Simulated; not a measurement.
# Single-point calculation, with input and output: TcIr

TcIr (P-6m2, 2 atoms in the cell), computed with DFT PBEsol, scalar-relativistic, plane waves, PAW, no spin polarisation.

The structure derives from a Materials Project entry. It belongs to a series of runs on one base structure; here: states of the whole zone by energy, transport at constant relaxation time. Figures and captions count atoms from 1; the log counts them from 0 in places.

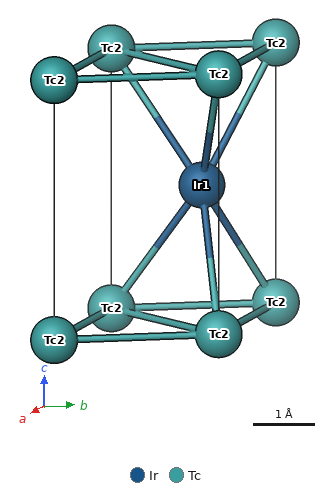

Fig. 1: The structure (ball-and-stick view of the cell of the calculation, seen slightly off an axis; atoms are numbered from 1 in the order of the input). An atom can appear more than once, as a periodic image.

Summary:

```tsv
quantity	value
outcome	converged
space group (tolerance 0.01 Å)	P-6m2 (187)
electrons treated	32
free energy	−17137.1747 eV
Fermi energy	24.176 eV
gap on the k-point mesh	none (metallic)
pressure	−5.98 GPa
largest force (length of the vector)	under 0.001 eV/Å
hardware	4 threads of Arm Neoverse V1, 24 GiB of memory available, shared host
wall time	2.6 min (CPU time 9.4 min)
peak memory	1.2 GiB
```

Remarks:

Spin–orbit coupling is left out, which matters for Ir. The cell is under a tension of 6.0 GPa at this level, so it is not at its equilibrium volume.

Input:
```yaml
crystal:
  lattice:
    - [2.7399070147, 0.0, 0.0]
    - [-1.3699535074, 2.3728290787, 0.0]
    - [0.0, 0.0, 4.3554619565]
  atoms:
    - { symbol: Ir, position: [0.3333333333, 0.6666666667, 0.5] }
    - { symbol: Tc, position: [0.0, 0.0, 0.0] }
basis:
  ecutwfc: 600
  ecutrho_ratio: 5
kpoints:
  mp_grid: { grid: [14, 14, 8] }
hamiltonian:
  xc: pbesol
scf:
  occupations: { method: gaussian, width: 0.05 }
output:
  forces: true
  stress: true
  eigenvalues: true
  states_by_energy: { minimum_broadening: 0.025 }
```

Run as:
```bash
dft run input.yaml --threads 4 --pin off --max-ram 9216MiB --backend cpu --events-out ev --progress --plain --runs-dir out
```

Log:
```
Engine: dft, aarch64-unknown-linux-gnu
Pseudopotentials: kind: paw
Pseudopotential: Ir, paw, valence charge 17, recommended cutoff 420 eV (normal), Ir.paw
Pseudopotential: Tc, paw, valence charge 15, recommended cutoff 500 eV (normal), Tc.paw
Functional definition: PBEsol
  exchange = pbesol_x
  correlation = pbesol_c
Crystal: 2 atoms, lattice volume = 28.316 Å³
Basis set: ecut = 600 eV, 965 PW (Γ), exchange–correlation on 50×50×80 points (8 copies of the dense FFT grid, shifted against one another)
Bands: 20, of which v1, the nominal top of the filled ones, is band 16 counted from 1 (15 counted from 0)
Symmetry: 12 space group operations
Space group: P-6m2 (ITA 187), of the structure as read, at distance tolerance 3.0e-5 Å
k-points: 120 of 1568 (time reversal used)
Non-local potential: Ir, projectors of the file, l = 0: 3, l = 1: 2, l = 2: 2, l = 3: 1
Non-local potential: Tc, projectors of the file, l = 0: 3, l = 1: 3, l = 2: 2, l = 3: 2
PAW form: soft (Blöchl's): semilocal exchange-correlation on the pseudo side does not see the compensation charge
PAW frozen core: Ir, regenerated for the run's functional, and the local potential with it (the file was generated under x = pbe(κ = 0.804, μ = 0.2195149727645171), c = pbe(β = 0.06672455060314922))
PAW frozen core: Tc, regenerated for the run's functional, and the local potential with it (the file was generated under x = pbe(κ = 0.804, μ = 0.2195149727645171), c = pbe(β = 0.06672455060314922))
PAW one-centre angular grid: Ir, 590 points (default); XC on 64 Gauss nodes
PAW one-centre angular grid: Tc, 590 points (default); XC on 64 Gauss nodes
Initial density: superposition of atomic densities (chi_scale 0.1, normalization cell, long waves kept (reshape's long-wave potential 0.00 eV rms))
Initial wavefunctions: pseudopotential atomic-orbital guess
Functional: x = pbesol(κ = 0.804, μ = 0.12345679012345678), c = pbesol(β = 0.046)
SCF iter   1: F=—  HF=-17139.741241 eV  |F-HF|=—  |Δ(HF+E_count)|=         —  Δρ=1.78e-1  dr2=2.42e1  ethr=3.10e-3  ⟨swp⟩=4.2  Hψ=9520  notcnv=0
preconditioner: auto → none  [metal: Δε(μ)=0.036 eV  Ē_g=6.403 eV  σ=0.050 eV  W_gap=0.38  n_scr=8 (ndim 8)  ℏωp=27.9 eV  f_vac=0.000  D(μ)=1.24/eV (n_scr^D=8)  sad-step TF]
SCF iter   2: F=—  HF=-17138.968642 eV  |F-HF|=—  |Δ(HF+E_count)|=   7.73e-1  Δρ=1.55e-1  dr2=1.89e1  ethr=3.10e-3  ⟨swp⟩=2.0  Hψ=3792  notcnv=0  defer=26
SCF iter   3: F=—  HF=-17137.202144 eV  |F-HF|=—  |Δ(HF+E_count)|=    1.77e0  Δρ=2.83e-2  dr2=1.21e-1  ethr=3.10e-3  ⟨swp⟩=2.8  Hψ=4010  notcnv=0  defer=26
SCF iter   4: F=—  HF=-17137.174223 eV  |F-HF|=—  |Δ(HF+E_count)|=   2.79e-2  Δρ=7.13e-3  dr2=5.77e-3  ethr=3.79e-4  ⟨swp⟩=2.3  Hψ=5154  notcnv=0  defer=33
SCF iter   5: F=—  HF=-17137.174817 eV  |F-HF|=—  |Δ(HF+E_count)|=   5.93e-4  Δρ=1.96e-3  dr2=1.37e-3  ethr=1.80e-5  ⟨swp⟩=2.4  Hψ=3829  notcnv=0  defer=33
SCF iter   6: F=—  HF=-17137.174696 eV  |F-HF|=—  |Δ(HF+E_count)|=   1.21e-4  Δρ=4.63e-4  dr2=1.47e-4  ethr=4.29e-6  ⟨swp⟩=1.7  Hψ=2787  notcnv=0  defer=33
SCF iter   7: F=—  HF=-17137.174681 eV  |F-HF|=—  |Δ(HF+E_count)|=   1.50e-5  Δρ=7.43e-5  dr2=3.13e-6  ethr=4.58e-7  ⟨swp⟩=1.1  Hψ=2374  notcnv=0  defer=33
SCF iter   8: F=—  HF=-17137.174703 eV  |F-HF|=—  |Δ(HF+E_count)|=   2.26e-5  Δρ=6.46e-6  dr2=6.58e-9  ethr=3.13e-10  ⟨swp⟩=5.5  Hψ=10826  notcnv=0
SCF iter   9: F=-17137.174703 eV  HF=-17137.174703 eV  |F-HF|=4.66e-10  |Δ(HF+E_count)|=  7.60e-10  Δρ=1.62e-6  dr2=5.82e-10  ethr=2.06e-11  ⟨swp⟩=1.9  Hψ=7674  notcnv=0
SCF 1 converged in 9 iterations: F = -17137.174703 eV  dr2 = 5.82e-10
  greatest PAW one-centre occupation: 1.000 electrons in one spin orbital (limit 2), on the Ir atom at site 0 (counted from 0), in its partial waves of l = 0
```

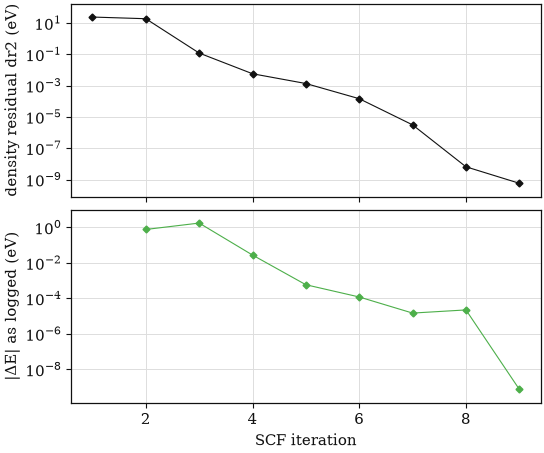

Fig. 2: Convergence of the self-consistent field: density residual dr2 and size of the energy change against the SCF iteration. The residual falls at every step.

```
NSCF: frozen V_eff on 8 k-points
SCF converged after 9 iterations
Free energy (F): -17137.174703 eV
Harris-Foulkes:  -17137.174703 eV  (|F-HF|=4.66e-10)
Internal energy: -17137.173277 eV  (E = F + TS)
E sigma→0 (E₀):  -17137.173990 eV
Entropy (-TS):   -0.001427 eV (-0.713 meV/atom)
Fermi energy:    24.175522 eV
--- Per-component energies (eV) ---
  E_band       = -136.685484
  E_kinetic    = 1245.056077
  E_local      = -2257.852399  (includes V_loc(G=0)·N_el)
  E_nonlocal   = 363.948800
  E_hartree    = 731.072974
  E_xc         = -504.418964
  E_vxc        = -593.785092  (∫ρ·V_xc dr)
  E_paw        = -12308.126999  (= ΣΔE_a)
  E_vpaw       = -356.198492  (= ΣTr[D̂ρ^β])
  E_aug_tail   = -0.000013  (compensation charges beyond the density's cutoff)
  E_ewald      = -4407.344883
  E_core_change = 0.492129  (= ΣΔE_core)
  E_smearing   = -0.001427  (= −TS)
  E_closure    = -0.000000  (closes the sum)
  Σ components = -17137.174703   (vs F -17137.174703, Δ=0.00e0)
--- Forces (eV/Å), atoms counted from 1 ---
  atom   1  Ir     0.00000000    -0.00000000     0.00000000
  atom   2  Tc     0.00000000     0.00000000     0.00000000
  max |Σ_I F_I| component: 8.33e-17 eV/Å
--- Stress (GPa, compression-positive) ---
       -5.570272       0.000000       0.000000
        0.000000      -5.570272       0.000000
        0.000000       0.000000      -6.809581
  P = ⅓ Tr σ = -5.9834 GPa (-59.834 kbar)
--- Band table (eV; the first three rows and the last of 120) ---
  k-point 0: bands = ["-68.6147", "-42.8656", "-25.4963", "-25.1710", "-25.1710", "-15.0035", "-14.3850", "-14.3850", "14.3728", "17.4220", "20.7723", "20.7723", "21.5725", "22.4628", "22.4628", "22.6587", "22.6587", "24.6563", "25.7260", "25.7260"]
  k-point 1: bands = ["-68.6147", "-42.8658", "-25.4932", "-25.1709", "-25.1709", "-15.0114", "-14.3852", "-14.3852", "14.5268", "17.4921", "20.7175", "20.7175", "21.4685", "22.2180", "22.2180", "22.9985", "22.9985", "24.0836", "25.7394", "25.7394"]
  k-point 2: bands = ["-68.6147", "-42.8664", "-25.4855", "-25.1708", "-25.1708", "-15.0307", "-14.3856", "-14.3856", "14.9401", "17.6890", "20.6155", "20.6155", "21.1765", "21.9219", "21.9219", "22.8698", "23.5467", "23.5467", "25.7140", "25.7140"]
  k-point 119: bands = ["-68.5716", "-42.7088", "-25.5983", "-25.5144", "-25.4013", "-15.1009", "-14.9620", "-14.8714", "18.6979", "18.7330", "19.4815", "19.6670", "20.4367", "21.7728", "22.8290", "23.2913", "25.1385", "26.0075", "31.3758", "32.2900"]
```

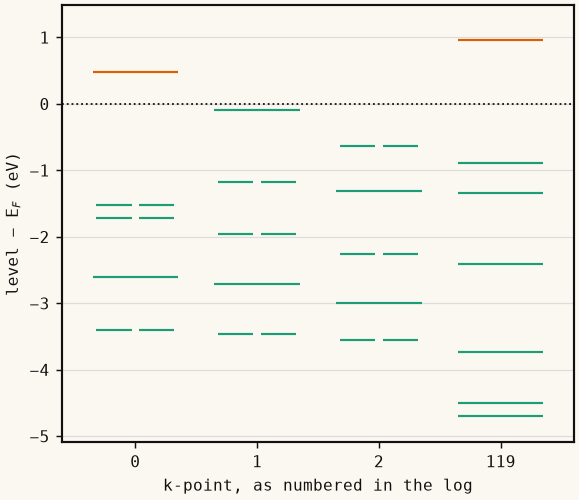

Fig. 3: Kohn–Sham levels near the Fermi level (dotted) at the few k-points that the log prints; levels within 0.02 eV of each other stand side by side. The system is metallic on the full mesh.
